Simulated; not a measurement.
# CuCH₃ (singlet): one geometry, many settings

Aim: run CuCH₃ (singlet) at one geometry under a spread of methods and options, and see what each costs and gives.

Program: an electronic-structure code, Gaussian basis. Level of theory: the settings change from run to run. These are calculated values, not measurements.

5 further runs of the same task are left out: 2 that didn't finish, 3 set aside as unsound or not needed.

### 1 What is computed

The geometry is a PBE0/def2-TZVP stationary point (not a proven minimum).

5 atoms, charge 0, spin multiplicity 1.

Atoms are counted from 1 here; the program's logs count them from 0.

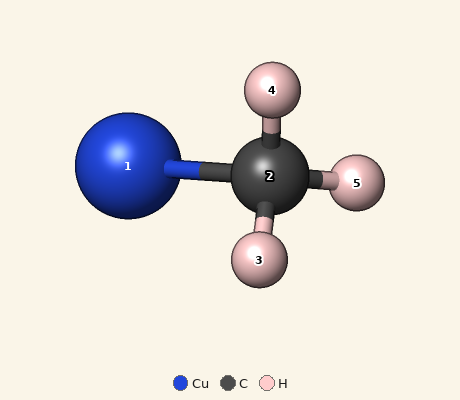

The geometry (copper blue, carbon dark grey, hydrogen pink); atoms are numbered from 1 in the order of the file.

### 2 CCSD(T) on RHF/6-31G*

Input file in.yaml:

```yaml
crystal:
  periodic: [false, false, false]
  atoms:
    - {symbol: Cu, position_ang: [-0.377161, 0.002910, 0.002316]}
    - {symbol: C, position_ang: [1.523640, -0.011756, -0.009355]}
    - {symbol: H, position_ang: [1.866198, -1.047900, -0.006366]}
    - {symbol: H, position_ang: [1.883641, 0.506670, 0.880916]}
    - {symbol: H, position_ang: [1.872582, 0.497849, -0.909073]}
basis:
  gaussian: {orbitals: "6-31G*"}
magnetization: {spin_polarized: false}
correlation: {method: ccsd_t, electrons: outside_noble_gas, diis_vectors: 4}
```

Command:

```
> dft run in.yaml --threads 1 --pin off --events-out ev --progress --plain --max-ram 2393MiB
```

Standard output:

```text
Functional definition: HF
  name "HF"
  cite "Fock, Z. Phys. 61, 126 (1930) doi:10.1007/BF01340294"
  parent pbe
  exchange = exact_x
  correlation = 0
564 factors; integrals over basis functions are off by at most 1.0e-3 eV
mean field evaluation 1: about -45662.0047 eV, gradient 5.5e1 eV
mean field evaluation 2: about -45662.0197 eV, gradient 5.5e1 eV
mean field evaluation 4: about -45665.7332 eV, gradient 3.3e0 eV
mean field evaluation 8: about -45665.8253 eV, gradient 4.3e-1 eV
mean field evaluation 16: about -45665.8286 eV, gradient 2.1e-6 eV
mean field evaluation 32: about -45653.9209 eV, gradient 4.9e1 eV
mean field -45665.82858242 eV, -1678.1882469937 hartree, gradient 2.1e-6 eV, S^2 0.000000; 1 other end points of the search recorded, 0 dependent functions left out; unrestricted orbitals would lower it
unrestricted determinant -45666.89645075 eV, -1678.2274904309 hartree, S^2 0.9551
10 core orbitals not correlated: weight in the atoms' cores, before any rotation towards them, 1.000 or more for the frozen orbitals, at most 0.000 for the correlated occupied ones
reference -45665.82858242 eV, -1678.1882469937 hartree; 9, 9 occupied and 38, 38 virtual orbitals, 564 factors
second order -12.28541364 eV of doubles, -0.00000000 eV of singles
cycle   1  -10.86840384 eV  change     1.4e0 eV  update   1.7e-1
cycle   2  -11.52759049 eV  change   -6.6e-1 eV  update   8.5e-2
cycle   3  -11.74110551 eV  change   -2.1e-1 eV  update   6.0e-2
cycle   4  -11.75061825 eV  change   -9.5e-3 eV  update   4.1e-2
cycle   5  -11.70341682 eV  change    4.7e-2 eV  update   2.5e-2
cycle   6  -11.74601143 eV  change   -4.3e-2 eV  update   1.4e-2
cycle   7  -11.72357054 eV  change    2.2e-2 eV  update   7.9e-3
cycle   8  -11.72271258 eV  change    8.6e-4 eV  update   3.9e-3
cycle   9  -11.73055911 eV  change   -7.8e-3 eV  update   1.6e-3
cycle  10  -11.73035355 eV  change    2.1e-4 eV  update   8.3e-4
cycle  11  -11.73175345 eV  change   -1.4e-3 eV  update   4.3e-4
cycle  12  -11.73227897 eV  change   -5.3e-4 eV  update   2.2e-4
cycle  13  -11.73205409 eV  change    2.2e-4 eV  update   1.0e-4
cycle  14  -11.73206746 eV  change   -1.3e-5 eV  update   8.0e-5
cycle  15  -11.73209096 eV  change   -2.3e-5 eV  update   3.1e-5
cycle  16  -11.73208403 eV  change    6.9e-6 eV  update   2.2e-5
perturbative correction -0.45177871 eV, -0.0166025615 hartree
Total energy: -45678.01244517 eV, -1678.6359956910 hartree
```

Wall time 2.1 s (1 thread of Arm Neoverse V1, shared host).

From the report: correlation -12.1839 eV; T1 0.064; largest double amplitude 0.08.

### 3 CCSD(T) on RHF/def2-SVP

in.yaml: that of step 2 with these lines changed.

```diff
@@ -9,4 +9,5 @@
 basis:
-  gaussian: {orbitals: "6-31G*"}
+  gaussian: {orbitals: def2-SVP}
 magnetization: {spin_polarized: false}
-correlation: {method: ccsd_t, electrons: outside_noble_gas, diis_vectors: 4}
+correlation: {method: ccsd_t, electrons: outside_noble_gas}
+accuracy: high
```

Same command.

Standard output:

```text
Functional definition: HF
  name "HF"
  cite "Fock, Z. Phys. 61, 126 (1930) doi:10.1007/BF01340294"
  parent pbe
  exchange = exact_x
  correlation = 0
1352 factors; integrals over basis functions are off by at most 4.2e-9 eV
mean field evaluation 1: about -45663.3971 eV, gradient 4.9e1 eV
mean field evaluation 2: about -45663.4831 eV, gradient 4.9e1 eV
mean field evaluation 4: about -45667.3005 eV, gradient 2.8e0 eV
mean field evaluation 8: about -45667.3664 eV, gradient 5.3e-1 eV
mean field evaluation 16: about -45667.3693 eV, gradient 8.9e-9 eV
mean field -45667.36934544 eV, -1678.2448689902 hartree, gradient 2.8e-8 eV, S^2 0.000000; 0 other end points of the search recorded, 0 dependent functions left out
10 core orbitals not correlated: weight in the atoms' cores, before any rotation towards them, 1.000 or more for the frozen orbitals, at most 0.000 for the correlated occupied ones
reference -45667.36934544 eV, -1678.2448689902 hartree; 9, 9 occupied and 41, 41 virtual orbitals, 1352 factors
second order -12.81172686 eV of doubles, -0.00000000 eV of singles
cycle   1  -11.59798205 eV  change     1.2e0 eV  update   1.5e-1
cycle   2  -12.16621615 eV  change   -5.7e-1 eV  update   7.3e-2
cycle   3  -12.27865573 eV  change   -1.1e-1 eV  update   3.5e-2
cycle   4  -12.29602433 eV  change   -1.7e-2 eV  update   2.3e-2
cycle   5  -12.27423480 eV  change    2.2e-2 eV  update   1.5e-2
cycle   6  -12.27854550 eV  change   -4.3e-3 eV  update   7.2e-3
cycle   7  -12.28132252 eV  change   -2.8e-3 eV  update   3.3e-3
cycle   8  -12.28065040 eV  change    6.7e-4 eV  update   1.6e-3
cycle   9  -12.28128166 eV  change   -6.3e-4 eV  update   6.0e-4
cycle  10  -12.28191393 eV  change   -6.3e-4 eV  update   1.8e-4
cycle  11  -12.28166435 eV  change    2.5e-4 eV  update   6.6e-5
cycle  12  -12.28165295 eV  change    1.1e-5 eV  update   2.6e-5
cycle  13  -12.28168523 eV  change   -3.2e-5 eV  update   8.1e-6
cycle  14  -12.28167867 eV  change    6.6e-6 eV  update   5.2e-6
cycle  15  -12.28168310 eV  change   -4.4e-6 eV  update   2.7e-6
cycle  16  -12.28168603 eV  change   -2.9e-6 eV  update   8.9e-7
cycle  17  -12.28168512 eV  change    9.1e-7 eV  update   4.6e-7
cycle  18  -12.28168478 eV  change    3.4e-7 eV  update   2.0e-7
cycle  19  -12.28168464 eV  change    1.4e-7 eV  update   1.0e-7
cycle  20  -12.28168464 eV  change  -1.1e-10 eV  update   3.4e-8
cycle  21  -12.28168465 eV  change   -1.3e-8 eV  update   1.3e-7
cycle  22  -12.28168476 eV  change   -1.1e-7 eV  update   4.4e-8
cycle  23  -12.28168476 eV  change   7.0e-10 eV  update   2.7e-8
cycle  24  -12.28168476 eV  change    1.7e-9 eV  update   1.2e-8
cycle  25  -12.28168476 eV  change   -5.4e-9 eV  update   5.4e-9
cycle  26  -12.28168476 eV  change    4.2e-9 eV  update   2.4e-9
cycle  27  -12.28168476 eV  change  -6.4e-10 eV  update  6.2e-10
perturbative correction -0.51679945 eV, -0.0189920295 hartree
Total energy: -45680.16782965 eV, -1678.7152046097 hartree
```

It took 3.1 s on 1 thread of Arm Neoverse V1, shared host.

From the report: correlation -12.7985 eV; T1 0.036; largest double amplitude 0.06.

### 4 BCCD on RHF/6-31G*

in.yaml: that of step 3 with these lines changed.

```diff
@@ -9,5 +9,7 @@
 basis:
-  gaussian: {orbitals: def2-SVP}
+  gaussian: {orbitals: "6-31G*"}
 magnetization: {spin_polarized: false}
-correlation: {method: ccsd_t, electrons: outside_noble_gas}
-accuracy: high
+hamiltonian: {pseudopotentials: {relativity: scalar}}
+correlation: {method: bccd, electrons: outside_noble_gas}
+scf: {omitted_lower_state_checks: [cluster_reference]}
+output: {forces: true}
```

Same command.

Standard output:

```text
Functional definition: HF
  name "HF"
  cite "Fock, Z. Phys. 61, 126 (1930) doi:10.1007/BF01340294"
  parent pbe
  exchange = exact_x
  correlation = 0
these checks for a lower state are left out or cut short: cluster_reference
564 factors; integrals over basis functions are off by at most 1.0e-3 eV
mean field evaluation 1: about -45976.4296 eV, gradient 5.5e1 eV
mean field evaluation 2: about -45976.4448 eV, gradient 5.5e1 eV
mean field evaluation 4: about -45980.1936 eV, gradient 3.3e0 eV
mean field evaluation 8: about -45980.2948 eV, gradient 5.1e-1 eV
mean field evaluation 16: about -45980.2995 eV, gradient 2.2e-6 eV
mean field -45980.29952652 eV, -1689.7448410332 hartree, gradient 2.2e-6 eV, S^2 0.000000; 1 other end points of the search recorded, 0 dependent functions left out; unrestricted orbitals would lower it
10 core orbitals not correlated: weight in the atoms' cores, before any rotation towards them, 1.000 or more for the frozen orbitals, at most 0.000 for the correlated occupied ones
reference -45980.29952652 eV, -1689.7448410332 hartree; 9, 9 occupied and 38, 38 virtual orbitals, 564 factors
second order -12.36811911 eV of doubles, -0.00000000 eV of singles
cycle   1  -10.68269497 eV  change     1.7e0 eV  update   1.8e-1
cycle   2  -11.52613791 eV  change   -8.4e-1 eV  update   1.2e-1
cycle   3  -11.78753825 eV  change   -2.6e-1 eV  update   5.9e-2
cycle   4  -11.78054903 eV  change    7.0e-3 eV  update   4.2e-2
cycle   5  -11.68902665 eV  change    9.2e-2 eV  update   2.2e-2
cycle   6  -11.67829344 eV  change    1.1e-2 eV  update   1.3e-2
cycle   7  -11.68942814 eV  change   -1.1e-2 eV  update   5.9e-3
cycle   8  -11.68324917 eV  change    6.2e-3 eV  update   3.8e-3
cycle   9  -11.68614220 eV  change   -2.9e-3 eV  update   1.4e-3
cycle  10  -11.68907023 eV  change   -2.9e-3 eV  update   7.5e-4
cycle  11  -11.68785865 eV  change    1.2e-3 eV  update   2.9e-4
cycle  12  -11.68715214 eV  change    7.1e-4 eV  update   1.5e-4
cycle  13  -11.68764224 eV  change   -4.9e-4 eV  update   6.6e-5
cycle  14  -11.68754081 eV  change    1.0e-4 eV  update   4.1e-5
cycle  15  -11.68752365 eV  change    1.7e-5 eV  update   1.8e-5
cycle  16  -11.68754326 eV  change   -2.0e-5 eV  update   8.1e-6
cycle  17  -11.68755331 eV  change   -1.0e-5 eV  update   4.9e-6
cycle  18  -11.68755149 eV  change    1.8e-6 eV  update   2.8e-6
the calculation of the forces begins
Total energy: -45991.98707801 eV, -1690.1743506284 hartree
Relativity: scalar
Atom 0 at    -0.377161     0.002910     0.002316 Å, force     1.613633    -0.012450    -0.009908 eV/Å
Atom 1 at     1.523640    -0.011756    -0.009355 Å, force    -2.091050     0.016137     0.012840 eV/Å
Atom 2 at     1.866198    -1.047900    -0.006366 Å, force     0.158430    -0.093572    -0.000518 eV/Å
Atom 3 at     1.883641     0.506670     0.880916 Å, force     0.159987     0.045336     0.078765 eV/Å
Atom 4 at     1.872582     0.497849    -0.909073 Å, force     0.158999     0.044548    -0.081178 eV/Å
Dipole moment:    -0.339566     0.002620     0.002085 e Å
Checks for a lower state left out: cluster_reference
```

Wall time 4.3 s (1 thread of Arm Neoverse V1, shared host).

From the report: correlation -11.6876 eV; largest double amplitude 0.08.

### 5 BCCD on RHF/def2-mTZVP

in.yaml: that of step 4 with these lines changed.

```diff
@@ -9,7 +9,5 @@
 basis:
-  gaussian: {orbitals: "6-31G*"}
+  gaussian: {orbitals: def2-mTZVP}
 magnetization: {spin_polarized: false}
 hamiltonian: {pseudopotentials: {relativity: scalar}}
-correlation: {method: bccd, electrons: outside_noble_gas}
-scf: {omitted_lower_state_checks: [cluster_reference]}
-output: {forces: true}
+correlation: {method: bccd, electrons: valence}
```

The command is unchanged.

Standard output:

```text
Functional definition: HF
  name "HF"
  cite "Fock, Z. Phys. 61, 126 (1930) doi:10.1007/BF01340294"
  parent pbe
  exchange = exact_x
  correlation = 0
640 factors; integrals over basis functions are off by at most 1.1e-3 eV
mean field evaluation 1: about -45983.1691 eV, gradient 6.4e1 eV
mean field evaluation 2: about -45983.2531 eV, gradient 6.4e1 eV
mean field evaluation 4: about -45987.2742 eV, gradient 4.1e0 eV
mean field evaluation 8: about -45987.3547 eV, gradient 6.0e-1 eV
mean field evaluation 16: about -45983.1727 eV, gradient 6.4e1 eV
mean field -45987.35774649 eV, -1690.0042258330 hartree, gradient 1.7e-6 eV, S^2 0.000000; 0 other end points of the search recorded, 0 dependent functions left out
6 core orbitals not correlated: weight in the atoms' cores, before any rotation towards them, 1.000 or more for the frozen orbitals, at most 0.000 for the correlated occupied ones
reference -45987.35774649 eV, -1690.0042258330 hartree; 13, 13 occupied and 42, 42 virtual orbitals, 640 factors
second order -18.80515182 eV of doubles, -0.00000000 eV of singles
cycle   1  -13.77423012 eV  change     5.0e0 eV  update   2.2e-1
cycle   2  -15.86103203 eV  change    -2.1e0 eV  update   2.0e-1
cycle   3  -16.33905257 eV  change   -4.8e-1 eV  update   4.9e-2
cycle   4  -16.30176428 eV  change    3.7e-2 eV  update   3.2e-2
cycle   5  -16.26370573 eV  change    3.8e-2 eV  update   1.8e-2
cycle   6  -16.26170671 eV  change    2.0e-3 eV  update   1.1e-2
cycle   7  -16.25719727 eV  change    4.5e-3 eV  update   7.3e-3
cycle   8  -16.23626087 eV  change    2.1e-2 eV  update   2.7e-3
cycle   9  -16.24058314 eV  change   -4.3e-3 eV  update   1.0e-3
cycle  10  -16.24341949 eV  change   -2.8e-3 eV  update   4.5e-4
cycle  11  -16.24299886 eV  change    4.2e-4 eV  update   1.9e-4
cycle  12  -16.24238739 eV  change    6.1e-4 eV  update   9.0e-5
cycle  13  -16.24274129 eV  change   -3.5e-4 eV  update   4.0e-5
cycle  14  -16.24276126 eV  change   -2.0e-5 eV  update   2.4e-5
Total energy: -46003.60050776 eV, -1690.6011362997 hartree
Relativity: scalar
```

Run time: 2.1 s. Hardware: 1 thread of Arm Neoverse V1, shared host.

From the report: correlation -16.2428 eV; largest double amplitude 0.06.

### 6 The runs in one table

Where basis and cores are those of an earlier RCCSDT(Q)/def2-SVP run (-45680.1342 eV), and the state is the same kind, the miss against it is given.

```
                                  level         correlated  functions  energy (eV)  from RCCSDT(Q) (meV)   time
                  CCSD(T) on RHF/6-31G*  outside noble gas         57  -45678.0124                        2.1 s
                CCSD(T) on RHF/def2-SVP  outside noble gas         60  -45680.1678                 -33.6  3.1 s
    BCCD on RHF/6-31G* (relativity set)  outside noble gas         57  -45991.9871                        4.3 s
BCCD on RHF/def2-mTZVP (relativity set)            valence         61  -46003.6005                        2.1 s
```

### 7 Summary of results

| quantity | value |
| --- | --- |
| runs | 4 |
| quickest | CCSD(T) on RHF/6-31G*, 2.1 s |
| slowest | BCCD on RHF/6-31G* (relativity set), 4.3 s |

What this shows: Total energies in different bases, with other cores or another treatment of relativity can't be set against each other. BCCD on RHF/6-31G* (relativity set) took 2 times as long as CCSD(T) on RHF/6-31G*; the jobs differ in more than the method.
